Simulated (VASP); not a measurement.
# MgTe: band edges, masses and strain

Wanted: where the band edges of MgTe lie, how heavy the carriers are and how strain moves the gap. The start is a computed cell from the Materials Project.

Program: VASP 6.6.1. Level of theory: LDA; plane waves and PAW (Mg, Te), in the first sound run; inputs show where later runs differ. Results are calculated unless marked as measured.

### Step 1. Starting point

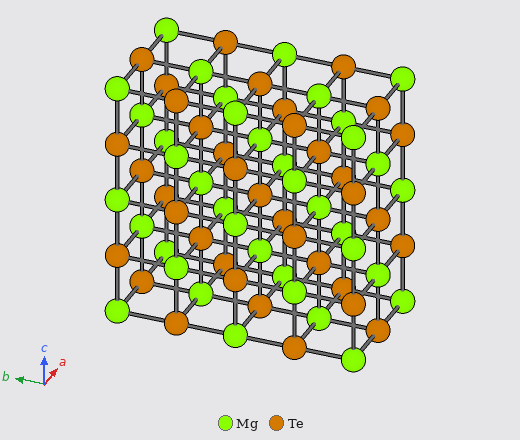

The cell as given, from a free direction (magnesium green, tellurium orange). 1×2×2 cells are drawn. This picture shows the conventional cell, with its axes. Some periodic images of atoms are drawn too.

Coordinates:

```xyz
2
Lattice="0.0000 2.9724 2.9724 2.9724 0.0000 2.9724 2.9724 2.9724 0.0000" Properties=species:S:1:pos:R:3 pbc="T T T"
Mg    0.0000    0.0000    0.0000
Te    2.9724    2.9724    2.9724
```

### Step 2. Relaxation of the atoms

The cell is kept as given; the atoms are relaxed first, so that no residual force shifts the band edges.

INCAR reads:

```
SYSTEM = MgTe
PREC = Accurate
ENCUT = 400
EDIFF = 1E-06
NELM = 100
ISMEAR = 0
SIGMA = 0.02
LREAL = .FALSE.
ALGO = Normal
GGA = CA
NBANDS = 10
LORBIT = 11
LWAVE = .FALSE.
LCHARG = .FALSE.
KPAR = 4
IBRION = 2
NSW = 40
ISIF = 2
EDIFFG = -0.005
```

POSCAR reads:

```
MgTe
1.0
    0.0000000000      2.9723950000      2.9723950000
    2.9723950000      0.0000000000      2.9723950000
    2.9723950000      2.9723950000      0.0000000000
Mg Te
1 1
Direct
    0.0000000000      0.0000000000      0.0000000000
    0.5000000000      0.5000000000      0.5000000000
```

KPOINTS reads:

```
Automatic mesh
0
Gamma
8 8 8
0 0 0
```

Potentials, in the order of the species: Mg and Te (LDA family, release 64).

On the command line:

```bash
$ mpirun -np 4 vasp_std
```

The program printed:

```text
[banner, memory and clock lines left out]
running    4 mpi-ranks, on    1 nodes
 distrk:  each k-point on    1 cores,    4 groups
 distr:  one band on    1 cores,    1 groups

 POSCAR found type information on POSCAR MgTe
 POSCAR found :  2 types and       2 ions
 LDA part: xc-table for (Slater(with rela. corr.)+CA(PZ))
 , standard interpolation
 POSCAR, INCAR and KPOINTS ok, starting setup
 FFT: planning ... GRIDC
 FFT: planning ... GRID_SOFT
 FFT: planning ... GRID
 WAVECAR not read
 entering main loop
       N       E                     dE             d eps       ncg     rms          rms(c)
DAV:   1     0.175918809525E+02    0.17592E+02   -0.26687E+03   580   0.494E+02
DAV:   2    -0.644661599526E+01   -0.24038E+02   -0.22976E+02   722   0.776E+01
DAV:   3    -0.754258928864E+01   -0.10960E+01   -0.10943E+01   724   0.191E+01
DAV:   4    -0.755261302915E+01   -0.10024E-01   -0.10023E-01   720   0.218E+00
DAV:   5    -0.755279915435E+01   -0.18613E-03   -0.18612E-03   712   0.260E-01    0.330E+00
DAV:   6    -0.735739737666E+01    0.19540E+00   -0.29729E-01   626   0.201E+00    0.216E+00
DAV:   7    -0.731169868402E+01    0.45699E-01   -0.18587E-01   654   0.163E+00    0.813E-01
DAV:   8    -0.730936692367E+01    0.23318E-02   -0.83903E-03   644   0.490E-01    0.234E-01
DAV:   9    -0.730929588601E+01    0.71038E-04   -0.44013E-04   714   0.120E-01    0.663E-02
DAV:  10    -0.730928981246E+01    0.60736E-05   -0.26757E-05   646   0.260E-02    0.309E-02
DAV:  11    -0.730928881943E+01    0.99302E-06   -0.66449E-06   648   0.116E-02
   1 F= -.73092888E+01 E0= -.73092888E+01  d E =-.730929E+01
 curvature:   0.00 expect dE= 0.000E+00 dE for cont linesearch  0.000E+00
 trial: gam= 0.00000 g(F)=  0.489E-60 g(S)=  0.000E+00 ort = 0.000E+00 (trialstep = 0.100E+01)
 search vector abs. value=  0.100E-09
 reached required accuracy - stopping structural energy minimisation
```

It took 3.2 s on 4 MPI ranks of Intel Xeon Platinum 8259CL at 2.50GHz (Skylake/Cascade Lake), shared host; peak memory 0.54 GiB; 10 s of CPU time.

The logs omit lines about the potential files and the build; timing stands in the text.

From OUTCAR (step 2):

```text
ion  position               nearest neighbor table
   1  0.000  0.000  0.000-   2 2.97   2 2.97   2 2.97   2 2.97   2 2.97   2 2.97
   2  0.500  0.500  0.500-   1 2.97   1 2.97   1 2.97   1 2.97   1 2.97   1 2.97

  LATTYP: Found a face centered cubic cell.
 ALAT       =     5.9447900000

 Subroutine GETGRP returns: Found 48 space group operations
 (whereof 48 operations were pure point group operations)

The static configuration has the point symmetry O_h .

 Found     29 irreducible k-points:

   k-points           NKPTS =     29   k-points in BZ     NKDIM =     29   number of bands    NBANDS=     10

   dimension x,y,z NGX =    28 NGY =   28 NGZ =   28
   dimension x,y,z NGXF=    56 NGYF=   56 NGZF=   56

   ENCUT  =  400.0 eV  29.40 Ry    5.42 a.u.   6.86  6.86  6.86*2*pi/ulx,y,z

   NELECT =       8.0000    total number of electrons

 k-points in reciprocal lattice and weights: Automatic mesh
   0.00000000  0.00000000  0.00000000       0.002
   0.12500000  0.00000000  0.00000000       0.016
   0.25000000  0.00000000  0.00000000       0.016
   0.37500000  0.00000000  0.00000000       0.016
   0.50000000  0.00000000  0.00000000       0.008
   0.12500000  0.12500000  0.00000000       0.012
   0.25000000  0.12500000  0.00000000       0.047
   0.37500000  0.12500000  0.00000000       0.047
   0.50000000  0.12500000  0.00000000       0.047
[...]
-0.37500000  0.50000000  0.12500000       0.023
  -0.25000000  0.50000000  0.25000000       0.012

 average (electrostatic) potential at core
       1 -37.4921       2 -89.6690

 E-fermi :   4.4957

 k-point     1 :       0.0000    0.0000    0.0000
  band No.  band energies     occupation
      1      -7.0411      2.00000
      2       4.4149      2.00000
      3       4.4149      2.00000
      4       4.4149      2.00000
      5       6.4475      0.00000
      6      10.4080      0.00000
      7      10.4080      0.00000
      8      10.4080      0.00000
      9      12.6250      0.00000
    ...

 k-point     2 :       0.1250    0.0000    0.0000
  band No.  band energies     occupation
      1      -6.9126      2.00000
      2       3.1765      2.00000
      3       4.3255      2.00000
      4       4.3255      2.00000
      5       7.3627      0.00000
      6      10.2201      0.00000
      7      10.5538      0.00000
      8      10.5538      0.00000
      9      11.3256      0.00000
    ...

 k-point     3 :       0.2500    0.0000    0.0000
  band No.  band energies     occupation
      1      -6.5626      2.00000
      2       1.4363      2.00000
      3       4.1348      2.00000
      4       4.1348      2.00000
      5       7.7667      0.00000
      6       9.7371      0.00000
      7       9.7371      0.00000
      8      10.7920      0.00000
      9      11.8138      0.00000
    ...

  Total       -0.8313749     -0.8313749     -0.8313749      0.0000000      0.0000000      0.0000000
  in kB      -25.3605062    -25.3605062    -25.3605062      0.0000000      0.0000000      0.0000000
  external PRESSURE =     -25.3605062 kB  Pullay stress =       0.0000000 kB

  energy-cutoff  :      400.00
  volume of cell :       52.52
      direct lattice vectors                 reciprocal lattice vectors
     0.000000000  2.972395000  2.972395000    -0.168214521  0.168214521  0.168214521
     2.972395000  0.000000000  2.972395000     0.168214521 -0.168214521  0.168214521
     2.972395000  2.972395000  0.000000000     0.168214521  0.168214521 -0.168214521

 POSITION                                       TOTAL-FORCE (eV/Angst)
 -----------------------------------------------------------------------------------
      0.00000      0.00000      0.00000        -0.000000     -0.000000     -0.000000
      2.97240      2.97240      2.97240         0.000000      0.000000      0.000000
 -----------------------------------------------------------------------------------
    total drift:                                0.000000      0.000000      0.000000

  FREE ENERGIE OF THE ION-ELECTRON SYSTEM (eV)
  ---------------------------------------------------
  free  energy   TOTEN  =        -7.3092888194 eV

  energy  without entropy=       -7.3092888194  energy(sigma->0) =       -7.30928882

 reached required accuracy - stopping structural energy minimisation

 total charge
# of ion       s       p       d       tot
------------------------------------------
    1        0.155   0.115   0.025   0.294
    2        1.353   2.132   0.014   3.499
--------------------------------------------------
tot          1.507   2.247   0.039   3.793

[... 3 further parts left out ...]
```

CONTCAR:

```
MgTe
   1.00000000000000
     0.0000000000000000    2.9723950000000001    2.9723950000000001
     2.9723950000000001    0.0000000000000000    2.9723950000000001
     2.9723950000000001    2.9723950000000001    0.0000000000000000
  Mg              Te
     1     1
Direct
     0.0000000000000000    0.0000000000000000    0.0000000000000000
     0.5000000000000000    0.5000000000000000    0.5000000000000000
```

The gap is read on the k-mesh alone, so it is an upper bound where the band edges lie off the mesh. The run keeps the 48 symmetry operations of its start, so it cannot find a distortion of lower symmetry.

The forces vanish from the start, and no atom moves.

Numbers from this step:

* SCF cycles: 11
* electrons: 8
* bands: 10
* irreducible k-points: 29
* symmetry operations: 48
* free energy (TOTEN): -7.309 eV
* Fermi energy: 4.496 eV
* pressure: -2.536 GPa
* metallic: no
* valence top at k: 0, 0, 0
* conduction bottom at k: 0.5, 0.5, 0
* least direct gap at k: 0, 0, 0
* gap on the k-mesh: 0.3441 eV
* least direct gap on the k-mesh: 2.033 eV

### Step 3. Bands on a dense mesh

A dense even mesh and a path are solved together, since either alone can miss a band edge.

Edit INCAR of step 2 so:

```diff
@@ -10,3 +10,3 @@
 GGA = CA
-NBANDS = 10
+NBANDS = 16
 LORBIT = 11
@@ -15,5 +15,2 @@
 KPAR = 4
-IBRION = 2
-NSW = 40
 ISIF = 2
-EDIFFG = -0.005
```

POSCAR is that of step 2.

KPOINTS reads:

```
Automatic mesh
0
Gamma
12 12 12
0 0 0
```

KPOINTS_OPT reads:

```
Line mode
24
Line-mode
Reciprocal
  0.00000000   0.00000000   0.00000000 GAMMA
  0.50000000   0.00000000   0.50000000 X

  0.50000000   0.00000000   0.50000000 X
  0.50000000   0.25000000   0.75000000 W

  0.50000000   0.25000000   0.75000000 W
  0.37500000   0.37500000   0.75000000 K

  0.37500000   0.37500000   0.75000000 K
  0.00000000   0.00000000   0.00000000 GAMMA

  0.00000000   0.00000000   0.00000000 GAMMA
  0.50000000   0.50000000   0.50000000 L

  0.50000000   0.50000000   0.50000000 L
  0.62500000   0.25000000   0.62500000 U

  0.62500000   0.25000000   0.62500000 U
  0.50000000   0.25000000   0.75000000 W

  0.50000000   0.25000000   0.75000000 W
  0.50000000   0.50000000   0.50000000 L

  0.50000000   0.50000000   0.50000000 L
  0.37500000   0.37500000   0.75000000 K

  0.62500000   0.25000000   0.62500000 U
  0.50000000   0.00000000   0.50000000 X
```

On the command line:

```bash
$ mpirun -np 4 vasp_std
```

The program printed:

```text
[... set-up lines as in an earlier step ...]
 entering main loop
       N       E                     dE             d eps       ncg     rms          rms(c)
DAV:   1     0.157488633517E+02    0.15749E+02   -0.25061E+03  2344   0.305E+02
DAV:   2    -0.658081492727E+01   -0.22330E+02   -0.21243E+02  3144   0.634E+01
DAV:   3    -0.754341072423E+01   -0.96260E+00   -0.96150E+00  2920   0.130E+01
DAV:   4    -0.755330403346E+01   -0.98933E-02   -0.98929E-02  3088   0.155E+00
DAV:   5    -0.755347326146E+01   -0.16923E-03   -0.16923E-03  3016   0.188E-01    0.330E+00
DAV:   6    -0.735851020330E+01    0.19496E+00   -0.22767E-01  2696   0.126E+00    0.216E+00
DAV:   7    -0.731296835889E+01    0.45542E-01   -0.14484E-01  2896   0.104E+00    0.819E-01
DAV:   8    -0.731068294723E+01    0.22854E-02   -0.91272E-03  2568   0.352E-01    0.196E-01
DAV:   9    -0.731067987587E+01    0.30714E-05   -0.73065E-04  2912   0.927E-02    0.622E-02
DAV:  10    -0.731064042887E+01    0.39447E-04   -0.12624E-04  2840   0.345E-02    0.117E-02
DAV:  11    -0.731064094964E+01   -0.52077E-06   -0.10303E-05  2968   0.116E-02    0.156E-02
DAV:  12    -0.731064081626E+01    0.13338E-06   -0.15833E-07  1920   0.182E-03
   1 F= -.73106408E+01 E0= -.73106408E+01  d E =-.273988E-13
 Start KPOINTS_OPT (optional k-point list driver)
k-point batch [1-72\240]
       N       E                     dE             ncg
DAV:   1     0.159835562428E+04   -0.12623E+05     2384
DAV:   2     0.855425557994E+02   -0.15128E+04     3136
DAV:   3     0.240181465878E+02   -0.61524E+02     3048
DAV:   4     0.233241893793E+02   -0.69396E+00     2888
DAV:   5     0.233100575771E+02   -0.14132E-01     3088
DAV:   6     0.233096947872E+02   -0.36279E-03     2856
DAV:   7     0.233096842133E+02   -0.10574E-04     3088
DAV:   8     0.233096839418E+02   -0.27146E-06     2136
[...]
k-point batch [217-240\240]
       N       E                     dE             ncg
DAV:   1     0.112723632009E+05   -0.55341E+04      776
DAV:   2     0.107632251609E+05   -0.50914E+03     1000
DAV:   3     0.107455321774E+05   -0.17693E+02     1112
DAV:   4     0.107453350005E+05   -0.19718E+00      880
DAV:   5     0.107453309616E+05   -0.40389E-02     1120
DAV:   6     0.107453308496E+05   -0.11196E-03      976
DAV:   7     0.107453308462E+05   -0.34755E-05     1112
DAV:   8     0.107453308461E+05   -0.87284E-07      768
```

Wall time 27 s (4 MPI ranks); peak memory 0.71 GiB.

From OUTCAR (step 3):

```text
The static configuration has the point symmetry O_h .

 Found     72 irreducible k-points:

   k-points           NKPTS =     72   k-points in BZ     NKDIM =     72   number of bands    NBANDS=     16

   NELECT =       8.0000    total number of electrons

 E-fermi :   4.5135

 k-point     1 :       0.0000    0.0000    0.0000
  band No.  band energies     occupation
      1      -7.0422      2.00000
      2       4.4139      2.00000
      3       4.4139      2.00000
      4       4.4139      2.00000
      5       6.4472      0.00000
      6      10.4078      0.00000
      7      10.4078      0.00000
      8      10.4078      0.00000
      9      12.6246      0.00000
    ...

 k-point     2 :       0.0833    0.0000    0.0000
  band No.  band energies     occupation
      1      -6.9844      2.00000
      2       3.7439      2.00000
      3       4.3721      2.00000
      4       4.3721      2.00000
      5       6.9897      0.00000
      6      10.2592      0.00000
      7      10.5218      0.00000
      8      10.5218      0.00000
      9      11.6171      0.00000
    ...

  Total       -0.8333842     -0.8333842     -0.8333842      0.0000000      0.0000000      0.0000000
  in kB      -25.4217983    -25.4217983    -25.4217983      0.0000000      0.0000000      0.0000000
  external PRESSURE =     -25.4217983 kB  Pullay stress =       0.0000000 kB

 POSITION                                       TOTAL-FORCE (eV/Angst)
 -----------------------------------------------------------------------------------
      0.00000      0.00000      0.00000        -0.000000      0.000000      0.000000
      2.97240      2.97240      2.97240         0.000000     -0.000000     -0.000000
 -----------------------------------------------------------------------------------
    total drift:                                0.000000      0.000000      0.000000

  FREE ENERGIE OF THE ION-ELECTRON SYSTEM (eV)
  ---------------------------------------------------
  free  energy   TOTEN  =        -7.3106408163 eV

  energy  without entropy=       -7.3106408163  energy(sigma->0) =       -7.31064082

 total charge
# of ion       s       p       d       tot
------------------------------------------
    1        0.155   0.115   0.025   0.294
    2        1.353   2.132   0.014   3.499
--------------------------------------------------
tot          1.508   2.246   0.039   3.793

[... 6 parts as in an earlier step ...]

[... 6 further parts left out ...]
```

Numbers from this step:

* SCF cycles: 12
* bands: 16
* irreducible k-points: 72
* free energy (TOTEN): -7.311 eV
* Fermi energy: 4.513 eV
* pressure: -2.542 GPa
* least gap on mesh and path: 0.3382 eV
* least direct gap on mesh and path: 2.033 eV
* valence top at k: 0.06522, 0.06522, 0.1304

Electronic bands along the path, in eV, zero at the valence-band top; v1 is the highest filled band, c1 the lowest empty one:

```tsv
point	v3	v2	v1	c1	c2	c3	c4
Γ	-0.01	-0.01	-0.01	2.03	5.99	5.99	5.99
X	-4.10	-1.82	-1.82	0.34	3.07	9.91	9.91
W	-3.24	-3.24	-2.77	3.18	5.19	6.37	6.37
K	-3.65	-3.41	-1.45	1.65	5.18	7.04	8.34
Γ	-0.01	-0.01	-0.01	2.03	5.99	5.99	5.99
L	-4.87	-0.51	-0.51	3.11	4.39	4.39	5.94
U	-3.65	-3.41	-1.45	1.65	5.18	7.04	8.34
W	-3.24	-3.24	-2.77	3.18	5.19	6.37	6.37
L	-4.87	-0.51	-0.51	3.11	4.39	4.39	5.94
K	-3.65	-3.41	-1.45	1.65	5.18	7.04	8.34
jump to U	-3.65	-3.41	-1.45	1.65	5.18	7.04	8.34
X	-4.10	-1.82	-1.82	0.34	3.07	9.91	9.91
```

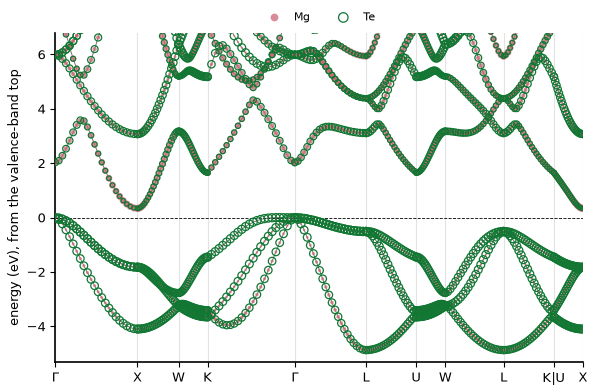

Electronic bands along the path; dots are coloured as in the legend, and their area grows with the weight.

On this path the gap is indirect, 0.34 eV, with the valence top between K and Γ and the conduction bottom at X. The least direct gap is 2.03 eV.

[end of part 1 of 7]

[Lines on the potential files, build, host, timing and source positions are cut from VASP's logs without a mark.]

[Logs are printed without paths, hosts, clocks, repeated set-up lines and the standing remarks that a program may print on its own settings, such as how far it seeks lower states.]

[Hosts, paths, dates, database ids (printed as entryN), source tags and the programs' standing remarks are cut or masked in the printed files.]

[In band tables of VASP the shares of atoms and orbitals are scaled to a sum of 1 inside the atoms' spheres.]
